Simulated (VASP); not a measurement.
# How the atoms of CeO₂ vibrate

Cerianite (CeO₂), cubic, space group Fm3̄m (No. 225); a = 5.508 Å. The arrows show how the atoms move in two of the vibrations at the zone centre; half a period later all arrows turn round. Modes computed with PBE+U in VASP (8 × 8 × 8 k-points), at the computed lattice constants.

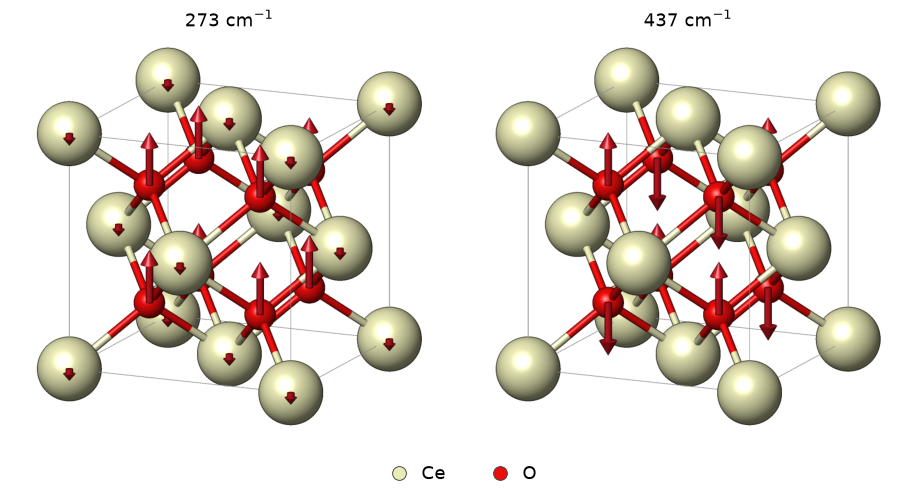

The mode at 273 cm⁻¹ is threefold, so the motion can also point elsewhere; in it O has 81 % of the kinetic energy. The mode at 437 cm⁻¹ is threefold, so the motion can also point elsewhere; in it only O atoms move.

The run is spin-polarised.

Measured cost: 6.9 min on 2 MPI ranks of Intel Xeon Platinum 8488C (Sapphire Rapids), shared host (VASP, finite displacements, PBE+U, spin-polarised, CeO2, 3 atoms, k-mesh 8×8×8, cutoff 520 eV).
